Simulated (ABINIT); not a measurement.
# RbCl (Pm-3m): G0W0 with ABINIT, start to end

Aim: the G0W0 gap of RbCl (Pm-3m) on LDA, step by step.

Calculated with ABINIT 10.8.3; LDA and many-body steps on it, plane waves.

### Step 1. The starting structure

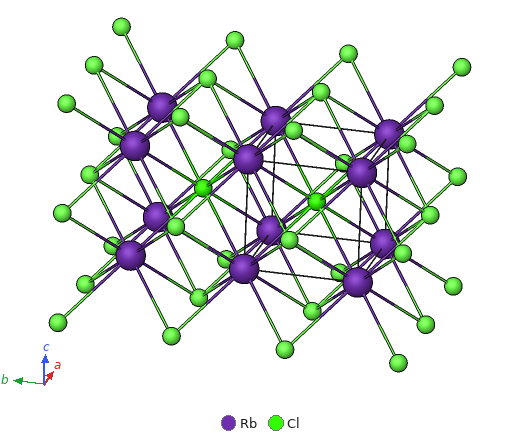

Start, viewed from a free direction; rubidium purple, chlorine green. 1×2×1 cells are drawn. Some periodic images of atoms are drawn too.

The cell and positions are those that the Materials Project relaxed with its own functionals (PBE, PBE+U or r2SCAN), kept fixed. This is not the form that RbCl usually takes at ambient conditions.

### Step 2. Ground state

This step: ABINIT 10.8.3; DFT, LDA, plane waves, norm-conserving pseudopotentials.

The ground-state density comes first.

run.abi

```
acell 3*1.0 Angstrom
rprim 
  3.935970510000 0.000000000000 0.000000000000
  0.000000000000 3.935970510000 0.000000000000
  0.000000000000 0.000000000000 3.935970510000
ntypat 2
znucl 37 17
natom 2
typat 1 2
xred 
  0.000000000000 0.000000000000 0.000000000000
  0.500000000000 0.500000000000 0.500000000000
pp_dirpath "pseudos"
pseudos "Rb.upf, Cl.upf"
ecut 24
ngkpt 6 6 6
nshiftk 1
shiftk 0 0 0
kptopt 1
chksymbreak 0
nband 13
occopt 1
tolvrs 1e-10
nstep 60
prtwf 0
optforces 0
optstress 0
indata_prefix "in"
outdata_prefix "out"
tmpdata_prefix "tmp"
```

Launch:

```sh
$ OMP_NUM_THREADS=1 mpirun -n 4 abinit run.abi > log
```

Numbers of over 12 decimals in the logs are rounded to 6 here.

Output:

```text
.Version 10.8.3 of ABINIT. v10.8.2 released Aug 2026.

 Symmetries : space group Pm -3 m (#221); Bravais cP (primitive cubic)
================================================================================
 Values of the parameters that define the memory need of the present run
     intxc =       0    ionmov =       0      iscf =       7    lmnmax =       6
     lnmax =       6     mgfft =      36  mpssoang =       3    mqgrid =    3001
     natom =       2  nloc_mem =       1    nspden =       1   nspinor =       1
    nsppol =       1      nsym =      48    n1xccc =    2501    ntypat =       2
    occopt =       1   xclevel =       1
-    mband =          13        mffmem =           1         mkmem =           5
       mpw =        2332          nfft =       46656          nkpt =          20
================================================================================
  Rough estimation (10% accuracy) of disk space for files :
================================================================================

--------------------------------------------------------------------------------
------------- Echo of variables that govern the present computation ------------
--------------------------------------------------------------------------------
 -outvars: echo values of preprocessed input variables --------
            acell      1.8897261259E+00  1.8897261259E+00  1.8897261259E+00 Bohr

      chksymbreak           0
             ecut      2.40000000E+01 Hartree
-          fftalg         312

              ixc       -1012
              kpt      0.00000000E+00  0.00000000E+00  0.00000000E+00
                       1.66666667E-01  0.00000000E+00  0.00000000E+00
                       3.33333333E-01  0.00000000E+00  0.00000000E+00
                       5.00000000E-01  0.00000000E+00  0.00000000E+00
                       1.66666667E-01  1.66666667E-01  0.00000000E+00
                       3.33333333E-01  1.66666667E-01  0.00000000E+00
                       5.00000000E-01  1.66666667E-01  0.00000000E+00
                       3.33333333E-01  3.33333333E-01  0.00000000E+00
                       5.00000000E-01  3.33333333E-01  0.00000000E+00
   [... 9 further rows ...]
                       5.00000000E-01  5.00000000E-01  3.33333333E-01
                       5.00000000E-01  5.00000000E-01  5.00000000E-01
         kptrlatt        6    0    0      0    6    0      0    0    6
          kptrlen      4.46274378E+01
P           mkmem           5
            natom           2
            nband          13
            ngfft          36      36      36
             nkpt          20
            nstep          60
             nsym          48
           ntypat           2
              occ      2.000000  2.000000  2.000000  2.000000  2.000000  2.000000
                       2.000000  2.000000  0.000000  0.000000  0.000000  0.000000
                       0.000000
        optforces           0
        optstress           0
            prtwf           0
            rprim      3.9359705100E+00  0.0000000000E+00  0.0000000000E+00
[...]
spgroup         221

           tolvrs      1.00000000E-10

             xred      0.0000000000E+00  0.0000000000E+00  0.0000000000E+00
[...]
znucl       37.00000   17.00000

================================================================================

 chkinp: Checking input parameters for consistency.

================================================================================
== DATASET  1 ==================================================================
-   mpi_nproc: 4, omp_nthreads: 1 (-1 if OMP is not activated)

--- !DatasetInfo
iteration_state: {dtset: 1, }
dimensions: {natom: 2, nkpt: 20, mband: 13, nsppol: 1, nspinor: 1, nspden: 1, mpw: 2332, }
cutoff_energies: {ecut:  24.0, pawecutdg:  -1.0, }
electrons: {nelect:   1.60000000E+01, charge:   0.00000000E+00, occopt:   1.00000000E+00, tsmear:   1.00000000E-02, }

 Real(R)+Recip(G) space primitive vectors, cartesian coordinates (Bohr,Bohr^-1):
 R(1)=  7.4379063  0.0000000  0.0000000  G(1)=  0.1344464  0.0000000  0.0000000
 R(2)=  0.0000000  7.4379063  0.0000000  G(2)=  0.0000000  0.1344464  0.0000000
 R(3)=  0.0000000  0.0000000  7.4379063  G(3)=  0.0000000  0.0000000  0.1344464
 Unit cell volume ucvol=  4.1148320E+02 bohr^3
 Angles (23,13,12)=  9.00000000E+01  9.00000000E+01  9.00000000E+01 degrees

 getcut: wavevector=  0.0000  0.0000  0.0000  ngfft=  36  36  36
         ecut(hartree)=     24.000   => boxcut(ratio)=   2.19473

--- Pseudopotential description ------------------------------------------------
- Rb Generated using ONCVPSP code by D. R. Hamann
- 37.00000   9.00000  180309                  znucl, zion, pspdat
12 -1012 2 -1 2226                            pspcod,pspxc,lmax,lloc,mmax
     nproj     2     2     2
  pspatm : epsatm=   34.43095479
         --- l  ekb(1:nproj) -->
[...]
pspatm: atomic psp has been read  and splines computed

- Cl Generated using ONCVPSP code by D. R. Hamann
- 17.00000   7.00000  180309                  znucl, zion, pspdat
12 -1012 2 -1 1016                            pspcod,pspxc,lmax,lloc,mmax
     nproj     2     2     2
  pspatm : epsatm=    8.88507506
         --- l  ekb(1:nproj) -->
[...]
2   -2.920207   -0.831515
 pspatm: atomic psp has been read  and splines computed

   6.93056478E+02                                ecore*ucvol(ha*bohr**3)
--------------------------------------------------------------------------------

_setup2: Arith. and geom. avg. npw (full set) are    2312.403    2312.382

================================================================================

--- !BeginCycle
iteration_state: {dtset: 1, }
solver: {iscf: 7, nstep: 60, nline: 4, wfoptalg: 0, }
tolerances: {tolvrs: 1.00E-10, }

     iter   Etot(hartree)      deltaE(h)  residm     vres2
 ETOT  1  -43.625752825102    -4.363E+01 1.172E-01 8.524E+01
 ETOT  2  -43.648843154460    -2.309E-02 9.698E-03 3.529E+00
 ETOT  3  -43.650099599758    -1.256E-03 1.464E-03 1.112E+00
 ETOT  4  -43.650245950375    -1.464E-04 7.087E-04 5.461E-03
 ETOT  5  -43.650246330031    -3.797E-07 1.046E-03 3.941E-05
 ETOT  6  -43.650246334747    -4.717E-09 1.399E-03 1.626E-06
 ETOT  7  -43.650246334885    -1.380E-10 5.998E-04 4.542E-08
 ETOT  8  -43.650246334890    -4.988E-12 3.655E-04 6.914E-10
 ETOT  9  -43.650246334890     3.979E-13 3.672E-04 5.337E-12

 At SCF step    9       vres2   =  5.34E-12 < tolvrs=  1.00E-10 =>converged.

--- !ResultsGS
iteration_state: {dtset: 1, }
comment   : Summary of ground state results
lattice_vectors:
- [  7.4379063,   0.0000000,   0.0000000, ]
- [  0.0000000,   7.4379063,   0.0000000, ]
- [  0.0000000,   0.0000000,   7.4379063, ]
lattice_lengths: [   7.43791,    7.43791,    7.43791, ]
lattice_angles: [ 90.000,  90.000,  90.000, ] # degrees, (23, 13, 12)
lattice_volume:   4.1148320E+02
convergence: {deltae:  3.979E-13, res2:  5.337E-12, residm:  3.672E-04, diffor:  0.000E+00, }
etotal    :  -4.36502463E+01
entropy   :   0.00000000E+00
fermie    :  -1.69342842E-02
cartesian_stress_tensor: null
pressure_GPa: null
xred      :
- [  0.0000E+00,   0.0000E+00,   0.0000E+00, Rb]
- [  5.0000E-01,   5.0000E-01,   5.0000E-01, Cl]
cartesian_forces: null
force_length_stats: {min: null, max: null, mean: null, }

 Integrated electronic density in atomic spheres:
 ------------------------------------------------
 Atom  Sphere_radius  Integrated_density
    1        2.00000          5.99947195
    2        2.00000          5.03206509
================================================================================

 ----iterations are completed or convergence reached----

 Mean square residual over all n,k,spin=   44.570E-07; max=  36.724E-05
 reduced coordinates (array xred) for    2 atoms
       0.000000000000      0.000000000000      0.000000000000
       0.500000000000      0.500000000000      0.500000000000
 rms dE/dt=  0.0000E+00; max dE/dt=  0.0000E+00; dE/dt below (all hartree)
    1       0.000000000000      0.000000000000      0.000000000000
    2       0.000000000000      0.000000000000      0.000000000000

 cartesian coordinates (angstrom) at end:
    1      0.000000     0.000000     0.000000
    2      1.967985     1.967985     1.967985
 length scales=  1.889726125908  1.889726125908  1.889726125908 bohr
              =  1.000000000000  1.000000000000  1.000000000000 angstroms
 prteigrs : about to open file out_EIG
 Fermi (or HOMO) energy (hartree) =  -0.01693   Average Vxc (hartree)=  -0.32565
 Eigenvalues (hartree) for nkpt=  20  k points:
 kpt#   1, nband= 13, wtk=  0.00463, kpt=  0.0000  0.0000  0.0000 (reduced coord)
  -0.91673   -0.46998   -0.32537   -0.32537   -0.32537   -0.02048   -0.02048   -0.02048
   0.14930    0.20090    0.20090    0.38104    0.38104
 prteigrs : prtvol=0 or 1, do not print more k-points.

--- !EnergyTerms
iteration_state     : {dtset: 1, }
comment             : Components of total free energy in Hartree
kinetic             :  1.28411824148637E+01
hartree             :  6.45003414987532E+00
xc                  : -1.15142136546792E+01
Ewald energy        : -3.15876931880522E+01
psp_core            :  1.68428863202550E+00
local_psp           : -2.25858502844460E+01
non_local_psp       :  1.06200559552293E+00
total_energy        : -4.36502463348899E+01
total_energy_eV     : -1.18778371275091E+03
band_energy         : -4.99785927307085E+00

== END DATASET(S) ==============================================================
================================================================================

 -outvars: echo values of variables after computation  --------
           etotal     -4.3650246335E+01
            nband          13
             nkpt          20
          spgroup         221
 [... the other variables as echoed above ...]

 Calculation completed.
```

Elapsed: 5.1 s, on 4 MPI ranks of Arm Neoverse V2, shared host; peak memory 0.27 GiB.

Numbers from this step:

| Quantity | Value |
| --- | --- |
| total energy | -1187.7837 eV |
| gap | 4.523 eV |
| k of the valence top | 0.5, 0.5, 0 |
| k of the conduction bottom | 0, 0, 0 |
| least direct gap | 4.620 eV |

The gap is indirect, with the least direct gap 0.10 eV higher.

### Step 3. Bands along the symmetry lines

Levels along a band path, at the cheap level, show where the edges lie and whether the meshes to come will hold them.

run.abi

```
acell 3*1.0 Angstrom
rprim 
  3.935970510000 0.000000000000 0.000000000000
  0.000000000000 3.935970510000 0.000000000000
  0.000000000000 0.000000000000 3.935970510000
ntypat 2
znucl 37 17
natom 2
typat 1 2
xred 
  0.000000000000 0.000000000000 0.000000000000
  0.500000000000 0.500000000000 0.500000000000
pp_dirpath "pseudos"
pseudos "Rb.upf, Cl.upf"
ecut 24
iscf -2
irdden 1
kptopt 0
nkpt 50
kpt 
  0.00000000 0.00000000 0.00000000
  0.00000000 0.06250000 0.00000000
  0.00000000 0.12500000 0.00000000
  0.00000000 0.18750000 0.00000000
  0.00000000 0.25000000 0.00000000
  0.00000000 0.31250000 0.00000000
  0.00000000 0.37500000 0.00000000
  0.00000000 0.43750000 0.00000000
  0.00000000 0.50000000 0.00000000
  0.06250000 0.50000000 0.00000000
  0.12500000 0.50000000 0.00000000
  0.18750000 0.50000000 0.00000000
  0.25000000 0.50000000 0.00000000
  0.31250000 0.50000000 0.00000000
  0.37500000 0.50000000 0.00000000
  0.43750000 0.50000000 0.00000000
  0.50000000 0.50000000 0.00000000
  0.43750000 0.43750000 0.00000000
  0.37500000 0.37500000 0.00000000
  0.31250000 0.31250000 0.00000000
  0.25000000 0.25000000 0.00000000
  0.18750000 0.18750000 0.00000000
  0.12500000 0.12500000 0.00000000
  0.06250000 0.06250000 0.00000000
  0.00000000 0.00000000 0.00000000
  0.06250000 0.06250000 0.06250000
  0.12500000 0.12500000 0.12500000
  0.18750000 0.18750000 0.18750000
  0.25000000 0.25000000 0.25000000
  0.31250000 0.31250000 0.31250000
  0.37500000 0.37500000 0.37500000
  0.43750000 0.43750000 0.43750000
  0.50000000 0.50000000 0.50000000
  0.43750000 0.50000000 0.43750000
  0.37500000 0.50000000 0.37500000
  0.31250000 0.50000000 0.31250000
  0.25000000 0.50000000 0.25000000
  0.18750000 0.50000000 0.18750000
  0.12500000 0.50000000 0.12500000
  0.06250000 0.50000000 0.06250000
  0.00000000 0.50000000 0.00000000
  0.50000000 0.50000000 0.50000000
  0.50000000 0.50000000 0.43750000
  0.50000000 0.50000000 0.37500000
  0.50000000 0.50000000 0.31250000
  0.50000000 0.50000000 0.25000000
  0.50000000 0.50000000 0.18750000
  0.50000000 0.50000000 0.12500000
  0.50000000 0.50000000 0.06250000
  0.50000000 0.50000000 0.00000000
istwfk *1
nband 15
nbdbuf 2
tolwfr 1e-08
nstep 40
prtwf 0
prtvol 0
indata_prefix "in"
outdata_prefix "out"
tmpdata_prefix "tmp"
```

Output:

```text
.Version 10.8.3 of ABINIT. v10.8.2 released Aug 2026.

 Symmetries : space group Pm -3 m (#221); Bravais cP (primitive cubic)
[... echo of the input left out ...]
== DATASET  1 ==================================================================
-   mpi_nproc: 4, omp_nthreads: 1 (-1 if OMP is not activated)

--- !DatasetInfo
iteration_state: {dtset: 1, }
dimensions: {natom: 2, nkpt: 50, mband: 15, nsppol: 1, nspinor: 1, nspden: 1, mpw: 2360, }
cutoff_energies: {ecut:  24.0, pawecutdg:  -1.0, }
electrons: {nelect:   1.60000000E+01, charge:   0.00000000E+00, occopt:   1.00000000E+00, tsmear:   1.00000000E-02, }

 Real(R)+Recip(G) space primitive vectors, cartesian coordinates (Bohr,Bohr^-1):
 R(1)=  7.4379063  0.0000000  0.0000000  G(1)=  0.1344464  0.0000000  0.0000000
 R(2)=  0.0000000  7.4379063  0.0000000  G(2)=  0.0000000  0.1344464  0.0000000
 R(3)=  0.0000000  0.0000000  7.4379063  G(3)=  0.0000000  0.0000000  0.1344464
 Unit cell volume ucvol=  4.1148320E+02 bohr^3
 Angles (23,13,12)=  9.00000000E+01  9.00000000E+01  9.00000000E+01 degrees

 getcut: wavevector=  0.0000  0.0000  0.0000  ngfft=  36  36  36
         ecut(hartree)=     24.000   => boxcut(ratio)=   2.19473

--- Pseudopotential description ------------------------------------------------
- Rb Generated using ONCVPSP code by D. R. Hamann
- 37.00000   9.00000  180309                  znucl, zion, pspdat
12 -1012 2 -1 2226                            pspcod,pspxc,lmax,lloc,mmax
     nproj     2     2     2
  pspatm : epsatm=   34.43095479
         --- l  ekb(1:nproj) -->
             0    9.016699   -0.508289
             1    3.217695   -0.387021
             2    1.152608   -1.054299
 pspatm: atomic psp has been read  and splines computed

- Cl Generated using ONCVPSP code by D. R. Hamann
- 17.00000   7.00000  180309                  znucl, zion, pspdat
12 -1012 2 -1 1016                            pspcod,pspxc,lmax,lloc,mmax
     nproj     2     2     2
  pspatm : epsatm=    8.88507506
         --- l  ekb(1:nproj) -->
[...]
pspatm: atomic psp has been read  and splines computed

--------------------------------------------------------------------------------

================================================================================
 prteigrs : about to open file out_EIG
 Non-SCF case, kpt    1 (  0.00000  0.00000  0.00000), residuals and eigenvalues=
  3.44E-09  5.44E-09  3.95E-09  4.96E-09  6.76E-09  2.91E-09  8.15E-09  8.79E-09
  3.43E-09  5.16E-09  9.38E-09  7.12E-09  3.26E-09  8.21E-08  1.48E-07
 -9.1673E-01 -4.6998E-01 -3.2537E-01 -3.2537E-01 -3.2537E-01 -2.0484E-02
 -2.0484E-02 -2.0484E-02  1.4930E-01  2.0090E-01  2.0090E-01  3.8104E-01
[...]
Non-SCF case, kpt    2 (  0.00000  0.06250  0.00000), residuals and eigenvalues=
  9.84E-09  3.99E-09  4.21E-09  5.34E-09  8.85E-09  4.30E-09  2.94E-09  6.48E-09
[...]
7.55E-09  5.11E-09  5.16E-09  5.74E-09  9.93E-09  3.98E-09  2.48E-09  4.26E-09
  7.19E-09  5.72E-09  8.39E-09  5.79E-09  3.99E-09  9.96E-09  4.59E-06
[...]
Non-SCF case, kpt   49 (  0.50000  0.50000  0.06250), residuals and eigenvalues=
[...]
Non-SCF case, kpt   50 (  0.50000  0.50000  0.00000), residuals and eigenvalues=
[...]
-9.1412E-01 -4.6255E-01 -3.4285E-01 -3.4285E-01 -3.2074E-01 -4.8681E-02
 -4.8681E-02 -1.6934E-02  1.9759E-01  2.2701E-01  3.0052E-01  3.0052E-01
[...]
--- !ResultsGS
iteration_state: {dtset: 1, }
comment   : Summary of ground state results
lattice_vectors:
- [  7.4379063,   0.0000000,   0.0000000, ]
- [  0.0000000,   7.4379063,   0.0000000, ]
- [  0.0000000,   0.0000000,   7.4379063, ]
lattice_lengths: [   7.43791,    7.43791,    7.43791, ]
lattice_angles: [ 90.000,  90.000,  90.000, ] # degrees, (23, 13, 12)
lattice_volume:   4.1148320E+02
convergence: {deltae:  0.000E+00, res2:  0.000E+00, residm:  9.989E-09, diffor:  0.000E+00, }
etotal    :  -4.36502463E+01
entropy   :   0.00000000E+00
fermie    :  -1.69342842E-02
cartesian_stress_tensor: null
pressure_GPa: null
xred      :
- [  0.0000E+00,   0.0000E+00,   0.0000E+00, Rb]
- [  5.0000E-01,   5.0000E-01,   5.0000E-01, Cl]
cartesian_forces: null
force_length_stats: {min: null, max: null, mean: null, }

 Integrated electronic density in atomic spheres:
 ------------------------------------------------
 Atom  Sphere_radius  Integrated_density
[...]
================================================================================

 ----iterations are completed or convergence reached----

 Mean square residual over all n,k,spin=   59.655E-10; max=  99.891E-10
 reduced coordinates (array xred) for    2 atoms
       0.000000000000      0.000000000000      0.000000000000
       0.500000000000      0.500000000000      0.500000000000

 cartesian coordinates (angstrom) at end:
    1      0.000000     0.000000     0.000000
    2      1.967985     1.967985     1.967985
 length scales=  1.889726125908  1.889726125908  1.889726125908 bohr
              =  1.000000000000  1.000000000000  1.000000000000 angstroms
 prteigrs : about to open file out_EIG
 Eigenvalues (hartree) for nkpt=  50  k points:
 kpt#   1, nband= 15, wtk=  1.00000, kpt=  0.0000  0.0000  0.0000 (reduced coord)
[...]
kpt#   2, nband= 15, wtk=  1.00000, kpt=  0.0000  0.0625  0.0000 (reduced coord)
[...]
kpt#   3, nband= 15, wtk=  1.00000, kpt=  0.0000  0.1250  0.0000 (reduced coord)
[...]
kpt#  49, nband= 15, wtk=  1.00000, kpt=  0.5000  0.5000  0.0625 (reduced coord)
  -0.91407   -0.46239   -0.34267   -0.34267   -0.32144   -0.04926   -0.04926   -0.01919
   0.20100    0.23108    0.30048    0.30048    0.40083    0.40083    0.45974
 kpt#  50, nband= 15, wtk=  1.00000, kpt=  0.5000  0.5000  0.0000 (reduced coord)
  -0.91412   -0.46255   -0.34285   -0.34285   -0.32074   -0.04868   -0.04868   -0.01693
   0.19759    0.22701    0.30052    0.30052    0.40279    0.40279    0.45721

== END DATASET(S) ==============================================================
================================================================================

 -outvars: echo values of variables after computation  --------
            nband          15
             nkpt          50
          spgroup         221
 [... the other variables as echoed above ...]

 Calculation completed.
```

Run time: 7.2 s. Hardware: 4 MPI ranks; peak memory 0.26 GiB.

Numbers from this step:

| Quantity | Value |
| --- | --- |
| gap | 4.523 eV |
| k of the valence top | 0.5, 0.5, 0 |
| k of the conduction bottom | 0, 0, 0 |
| least direct gap | 4.620 eV |

The gap is 4.523 eV, as in the run before at this level.

Electronic bands along the path, in eV, zero at the top of the highest filled band; v1 is the highest filled band, c1 the lowest empty one:

```tsv
point	v4	v3	v2	v1	c1	c2	c3	c4
Γ	-8.39	-0.10	-0.10	-0.10	4.52	5.93	5.93	10.83
X	-8.32	-1.61	-0.21	-0.21	7.29	7.81	7.97	9.49
M	-8.27	-0.86	-0.86	0.00	5.84	6.64	8.64	8.64
Γ	-8.39	-0.10	-0.10	-0.10	4.52	5.93	5.93	10.83
R	-8.73	-1.27	-1.27	-1.27	9.31	9.31	9.31	9.53
X	-8.32	-1.61	-0.21	-0.21	7.29	7.81	7.97	9.49
jump to R	-8.73	-1.27	-1.27	-1.27	9.31	9.31	9.31	9.53
M	-8.27	-0.86	-0.86	0.00	5.84	6.64	8.64	8.64
```

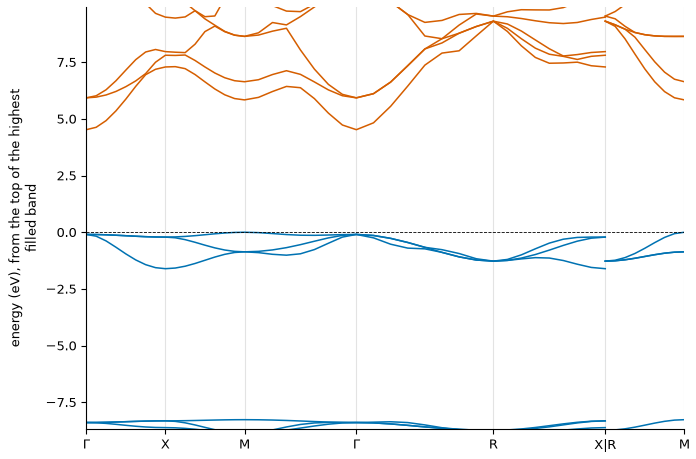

Electronic bands along the path; lines of filled and empty bands in two colours.

(Part 1 of 2 ends here.)

[Paths, hosts, dates, memory and timing lines, banners, echoed tables and standing remarks are left out of the program output.]

[Logs are printed without paths, hosts, clocks, repeated set-up lines and the standing remarks that a program may print on its own settings, such as how far it seeks lower states.]

[Runs of the session that timed out or met a known fault of the program may be left out.]

[Hosts, paths, dates, database ids (printed as entryN), source tags and the programs' standing remarks are cut or masked in the printed files.]

[G0W0 gaps are taken among the corrected bands and points alone; a level outside them can change the order at an edge.]

[Where the unnamed code stands beside ABINIT at settings called matched, ABINIT's density can come from a denser mesh and the files from another edition; pairs whose starting gaps differed by over 0.03 eV were left out, so agreement reads better than it is.]
